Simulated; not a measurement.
# MoSe₂: single-point calculation (part 1 of 2)

MoSe₂ (24 atoms in the cell), computed with DFT PBE+D3(BJ), scalar-relativistic, plane waves, PAW, no spin polarisation.

The structure derives from an entry of the Crystallography Open Database. Figures and captions count atoms from 1; the log counts them from 0 in places.

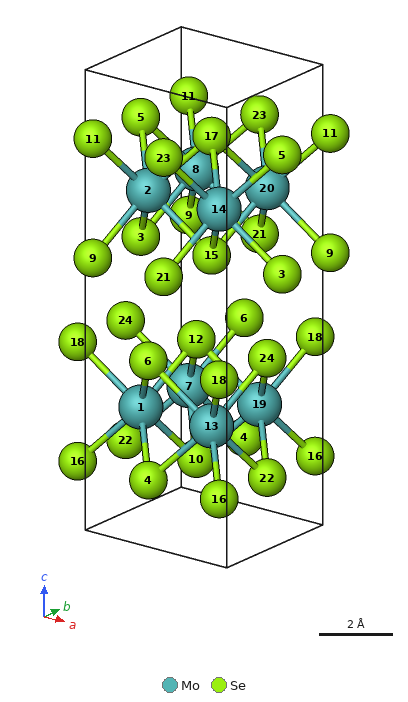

Figure 1. The structure (ball-and-stick view of the cell of the calculation, seen slightly off an axis; bonded neighbours outside the cell are drawn too; atoms are numbered from 1 in the order of the input). Near neighbours in the crystal (not all of them lie inside the picture): Mo has 6 Se at 2.53 Å; Se has 3 Mo at 2.53 Å.

Input
```yaml
crystal:
  lattice:
    - [6.5727821277, 0.0, 0.0]
    - [-3.2863910638, 5.6921962961, 0.0]
    - [0.0, 0.0, 12.9126341366]
  atoms:
    - { symbol: Mo, position: [0.1666666667, 0.3333333333, 0.25] }
    - { symbol: Mo, position: [0.3333333333, 0.1666666667, 0.75] }
    - { symbol: Se, position: [0.1666666667, 0.3333333333, 0.6203775468] }
    - { symbol: Se, position: [0.3333333333, 0.1666666667, 0.1203775468] }
    - { symbol: Se, position: [0.1666666667, 0.3333333333, 0.8796224532] }
    - { symbol: Se, position: [0.3333333333, 0.1666666667, 0.3796224532] }
    - { symbol: Mo, position: [0.1666666667, 0.8333333333, 0.25] }
    - { symbol: Mo, position: [0.3333333333, 0.6666666667, 0.75] }
    - { symbol: Se, position: [0.1666666667, 0.8333333333, 0.6203775468] }
    - { symbol: Se, position: [0.3333333333, 0.6666666667, 0.1203775468] }
    - { symbol: Se, position: [0.1666666667, 0.8333333333, 0.8796224532] }
    - { symbol: Se, position: [0.3333333333, 0.6666666667, 0.3796224532] }
    - { symbol: Mo, position: [0.6666666667, 0.3333333333, 0.25] }
    - { symbol: Mo, position: [0.8333333333, 0.1666666667, 0.75] }
    - { symbol: Se, position: [0.6666666667, 0.3333333333, 0.6203775468] }
    - { symbol: Se, position: [0.8333333333, 0.1666666667, 0.1203775468] }
    - { symbol: Se, position: [0.6666666667, 0.3333333333, 0.8796224532] }
    - { symbol: Se, position: [0.8333333333, 0.1666666667, 0.3796224532] }
    - { symbol: Mo, position: [0.6666666667, 0.8333333333, 0.25] }
    - { symbol: Mo, position: [0.8333333333, 0.6666666667, 0.75] }
    - { symbol: Se, position: [0.6666666667, 0.8333333333, 0.6203775468] }
    - { symbol: Se, position: [0.8333333333, 0.6666666667, 0.1203775468] }
    - { symbol: Se, position: [0.6666666667, 0.8333333333, 0.8796224532] }
    - { symbol: Se, position: [0.8333333333, 0.6666666667, 0.3796224532] }
basis:
  ecutwfc: 420
  ecutrho_ratio: 4
kpoints:
  mp_grid: { grid: [4, 4, 2] }
hamiltonian:
  xc: pbe
  dispersion: d3bj
scf:
  occupations: { method: fixed }
output:
  forces: true
  stress: false
  eigenvalues: true
  core_levels:
    shells: { Mo: "3d" }
    counted_from: valence_top
    eps_inf: [16.631, 16.631, 8.142]
```

Run on 4 threads of Intel Xeon (Granite Rapids), 128 GiB of memory available, shared host.

Command:
```bash
dft run input.yaml --threads 4 --pin off --max-ram 10240MiB --backend cpu --events-out ev --progress --plain --runs-dir out
```

The program's output
```
Engine: dft, x86_64-unknown-linux-gnu
Pseudopotentials: kind: paw
Pseudopotential: Mo, paw, valence charge 14, recommended cutoff 420 eV (normal), Mo.paw
Pseudopotential: Se, paw, valence charge 16, recommended cutoff 420 eV (normal), Se.paw
Functional definition: PBE
  parameter kappa = 0.804
  parameter beta = 0.06672455060314922
  exchange = pbe_x(kappa = kappa, mu = beta*pi^2/3)
  correlation = pbe_c(beta = beta)
Crystal: 24 atoms, lattice volume = 483.108 Å³
Basis set: ecut = 420 eV, 9319 PW (Γ), exchange–correlation on 90×90×180 points (8 copies of the dense FFT grid, shifted against one another)
Bands: 221, of which v1, the nominal top of the filled ones, is band 184 counted from 1 (183 counted from 0)
Symmetry: 96 space group operations
Space group: P63/mmc (ITA 194), of the structure as read, at distance tolerance 7.8e-5 Å
k-points: 8 of 32
Non-local potential: Mo, projectors of the file, l = 0: 3, l = 1: 2, l = 2: 2, l = 3: 1
Non-local potential: Se, projectors of the file, l = 0: 2, l = 1: 2, l = 2: 3, l = 3: 1
PAW form: soft (Blöchl's): semilocal exchange-correlation on the pseudo side does not see the compensation charge
PAW one-centre angular grid: Mo, 590 points (default); XC on 64 Gauss nodes
PAW one-centre angular grid: Se, 590 points (default); XC on 64 Gauss nodes
Initial density: superposition of atomic densities (neutral atoms: chi_scale 0, normalization atom), corrected by the library's trained network
Initial wavefunctions: pseudopotential atomic-orbital guess
Functional: x = pbe(κ = 0.804, μ = 0.2195149727645171), c = pbe(β = 0.06672455060314922)
SCF iter   1: F=—  HF=-127180.617289 eV  |F-HF|=—  |Δ(HF+E_count)|=         —  Δρ=4.98e-3  dr2=5.55e-2  ethr=1.77e-3  ⟨swp⟩=4.8  Hψ=5177  notcnv=0  defer=241
preconditioner: auto → Resta (q_TF=auto, 2.607 Å⁻¹)  ε∞=7.0  [insulator: Δε(μ)=0.917 eV  Ē_g=8.302 eV  n_scr=136 (ndim 8)  ℏωp=20.3 eV  f_vac=0.040  ε∞_Penn≈7.0]
SCF iter   2: F=—  HF=-127180.651206 eV  |F-HF|=—  |Δ(HF+E_count)|=   3.39e-2  Δρ=2.85e-3  dr2=1.31e-2  ethr=1.51e-5  ⟨swp⟩=2.0  Hψ=2643  notcnv=0  defer=269
SCF iter   3: F=—  HF=-127180.662876 eV  |F-HF|=—  |Δ(HF+E_count)|=   1.17e-2  Δρ=1.47e-3  dr2=4.40e-3  ethr=3.56e-6  ⟨swp⟩=2.0  Hψ=2187  notcnv=0  defer=269
SCF iter   4: F=—  HF=-127180.667254 eV  |F-HF|=—  |Δ(HF+E_count)|=   4.38e-3  Δρ=1.04e-4  dr2=3.27e-5  ethr=1.20e-6  ⟨swp⟩=2.0  Hψ=2130  notcnv=0  defer=269
SCF iter   5: F=—  HF=-127180.666802 eV  |F-HF|=—  |Δ(HF+E_count)|=   4.52e-4  Δρ=4.58e-5  dr2=9.27e-6  ethr=8.89e-9  ⟨swp⟩=2.0  Hψ=2948  notcnv=0  defer=241
SCF iter   6: F=—  HF=-127180.666808 eV  |F-HF|=—  |Δ(HF+E_count)|=   6.06e-6  Δρ=1.26e-5  dr2=1.12e-6  ethr=2.52e-9  ⟨swp⟩=2.0  Hψ=2935  notcnv=0  defer=241
SCF iter   7: F=-127180.666809 eV  HF=-127180.666809 eV  |F-HF|=1.02e-7  |Δ(HF+E_count)|=   5.76e-7  Δρ=3.79e-6  dr2=9.88e-8  ethr=2.72e-11  ⟨swp⟩=9.2  Hψ=9175  notcnv=0
SCF 1 converged in 7 iterations: F = -127180.666809 eV  dr2 = 9.88e-8
  greatest PAW one-centre occupation: 1.000 electrons in one spin orbital (limit 2), on the Se atom at site 22 (counted from 0), in its partial waves of l = 2
```

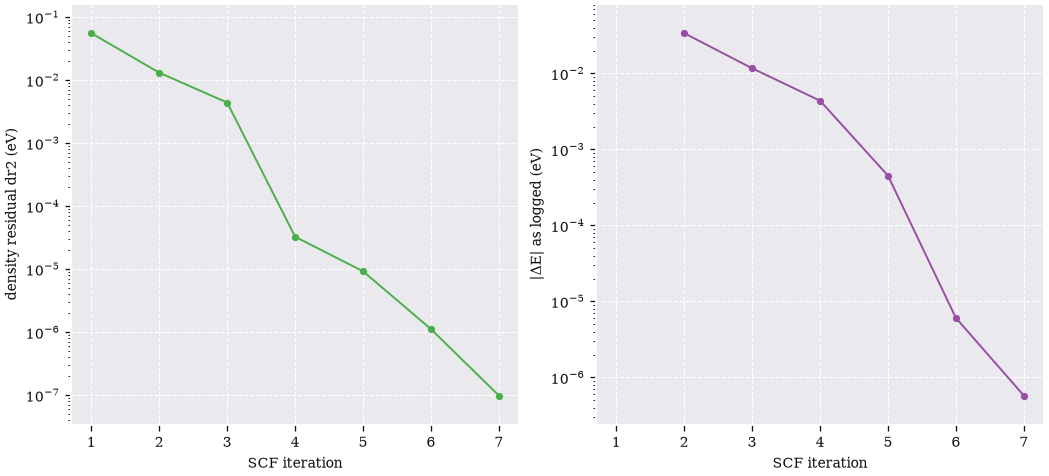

Figure 2. Convergence of the self-consistent field: density residual dr2 and size of the energy change against the SCF iteration. The residual falls at every step.

```
── core hole 1/1: 3d of Mo 0 ──
── 3d of Mo 0: 215.010 eV over the cell without the hole, in 16 iterations ──
SCF converged after 7 iterations
Free energy (F): -127180.666809 eV
Harris-Foulkes:  -127180.666809 eV  (|F-HF|=1.02e-7)
Internal energy: -127180.666809 eV  (E = F + TS)
E sigma→0 (E₀):  -127180.666809 eV
Fermi energy:    12.452532 eV
--- Per-component energies (eV) ---
  E_band       = -6495.496317
  E_kinetic    = 5438.765666
  E_local      = -46916.649057  (includes V_loc(G=0)·N_el)
  E_nonlocal   = -8383.008097
  E_hartree    = 22216.732219
  E_xc         = -3144.535042
  E_vxc        = -3415.856654  (∫ρ·V_xc dr)
  E_paw        = -56193.317535  (= ΣΔE_a)
  E_vpaw       = 2347.821935  (= ΣTr[D̂ρ^β])
  E_aug_tail   = -0.009056  (compensation charges beyond the density's cutoff)
  E_ewald      = -40187.372119
  E_disp       = -11.273788  (pairwise vdW)
  E_smearing   = -0.000000  (= −TS)
  E_closure    = 0.000000  (closes the sum)
  Σ components = -127180.666809   (vs F -127180.666809, Δ=0.00e0)
--- Forces (eV/Å), atoms counted from 1 ---
  atom   1  Mo    -0.00000000    -0.00000000     0.00000000
  atom   2  Mo     0.00000000    -0.00000000     0.00000000
  atom   3  Se     0.00000000     0.00000000     0.00728520
  atom   4  Se    -0.00000000    -0.00000000     0.00728520
  atom   5  Se     0.00000000     0.00000000    -0.00728520
  atom   6  Se    -0.00000000    -0.00000000    -0.00728520
  atom   7  Mo     0.00000000     0.00000000    -0.00000000
  atom   8  Mo     0.00000000    -0.00000000    -0.00000000
  atom   9  Se     0.00000000     0.00000000     0.00728520
  atom  10  Se    -0.00000000     0.00000000     0.00728520
  atom  11  Se     0.00000000     0.00000000    -0.00728520
  atom  12  Se    -0.00000000     0.00000000    -0.00728520
  atom  13  Mo    -0.00000000     0.00000000     0.00000000
  atom  14  Mo     0.00000000    -0.00000000    -0.00000000
  atom  15  Se     0.00000000     0.00000000     0.00728520
  atom  16  Se    -0.00000000    -0.00000000     0.00728520
  atom  17  Se     0.00000000     0.00000000    -0.00728520
  atom  18  Se    -0.00000000    -0.00000000    -0.00728520
  atom  19  Mo    -0.00000000    -0.00000000    -0.00000000
  atom  20  Mo     0.00000000    -0.00000000    -0.00000000
  atom  21  Se     0.00000000     0.00000000     0.00728520
  atom  22  Se    -0.00000000    -0.00000000     0.00728520
  atom  23  Se     0.00000000     0.00000000    -0.00728520
  atom  24  Se    -0.00000000    -0.00000000    -0.00728520
  max |Σ_I F_I| component: 9.25e-18 eV/Å
--- Band table (eV; the first three rows and the last of 8) ---
  k-point 0: bands = ["-48.7082", "-48.7082", "-48.6841", "-48.6841", "-48.6841", "-48.6841", "-48.6841", "-48.6841", "-35.3035", "-35.3035", "-35.3035", "-35.3035", "-35.3035", "-35.3035", "-35.3034", "-35.3034", "-35.3033", "-35.3033", "-35.3030", "-35.3030", "-35.3030", "-35.3030", "-35.3026", "-35.3026", "-35.3026", "-35.3026", "-35.3026", "-35.3026", "-35.2989", "-35.2989", "-35.2989", "-35.2988", "-35.2988", "-35.2988", "-35.2987", "-35.2987", "-35.2987", "-35.2986", "-35.2986", "-35.2986",
      "-35.2686", "-35.2686", "-35.2686", "-35.2683", "-35.2683", "-35.2683", "-35.2680", "-35.2680", "-35.2680", "-35.2676", "-35.2676", "-35.2676", "-35.2675", "-35.2675", "-35.2675", "-35.2674", "-35.2674", "-35.2674", "-35.2672", "-35.2672", "-35.2669", "-35.2669", "-35.2668", "-35.2668", "-35.2668", "-35.2664", "-35.2664", "-35.2664", "-35.2663", "-35.2663", "-35.2660", "-35.2660", "-35.2532", "-35.2529", "-35.2512", "-35.2510", "-35.2510", "-35.2510", "-35.2509", "-35.2509",
      "-35.2509", "-35.2509", "-35.2488", "-35.2488", "-35.2488", "-35.2486", "-35.2486", "-35.2486", "-22.9427", "-22.9427", "-22.9427", "-22.9427", "-22.9427", "-22.9427", "-22.8694", "-22.8694", "-22.8099", "-22.8099", "-22.8099", "-22.8098", "-22.8098", "-22.8098", "-22.7372", "-22.7372", "-22.7372", "-22.7372", "-22.7372", "-22.7372", "-22.6757", "-22.6757", "-22.6757", "-22.6757", "-2.3645", "-2.0543", "-1.4465", "-0.9869", "-0.4453", "-0.4453", "-0.4453", "-0.3201",
      "-0.3201", "-0.3201", "-0.2853", "-0.2853", "-0.2853", "-0.1664", "-0.1664", "-0.1664", "6.0040", "6.1749", "6.1749", "6.1749", "6.4992", "6.4992", "6.4992", "7.0914", "7.0914", "7.0914", "7.1778", "7.2749", "7.2749", "7.2749", "7.8560", "7.8560", "7.8560", "8.5618", "8.5618", "8.5618", "9.0460", "9.2831", "9.2831", "9.2831", "9.3850", "9.3850", "9.3850", "9.9673", "9.9673", "9.9673", "9.9805", "9.9805",
      "9.9976", "9.9976", "10.2472", "10.2472", "10.2472", "10.9567", "10.9567", "11.0072", "11.0072", "11.2841", "11.2841", "11.2841", "11.3263", "11.3263", "11.3263", "11.3459", "11.3806", "11.3806", "11.3806", "11.5927", "11.5927", "11.5927", "11.6849", "12.4525", "14.0323", "14.0323", "14.0323", "14.0803", "14.0803", "14.0803", "14.2839", "14.2839", "14.2839", "14.6300", "14.6300", "14.6300", "14.9524", "14.9524", "15.0261", "15.0261",
      "15.1084", "15.1084", "15.1545", "15.1545", "15.1545", "15.3197", "15.3197", "15.8652", "15.8652", "15.8652", "16.3897", "16.3897", "16.3897", "16.4235", "16.4235", "16.4235", "17.4018", "17.4018", "17.4018", "17.6711", "17.6711"]
```

Timing: the PBE+D3(BJ) single point behind this (24 atoms in its input) took 39 s of wall time on 4 threads of Intel Xeon 6975P-C (Granite Rapids). The machine was shared with other jobs. The program was a development build.
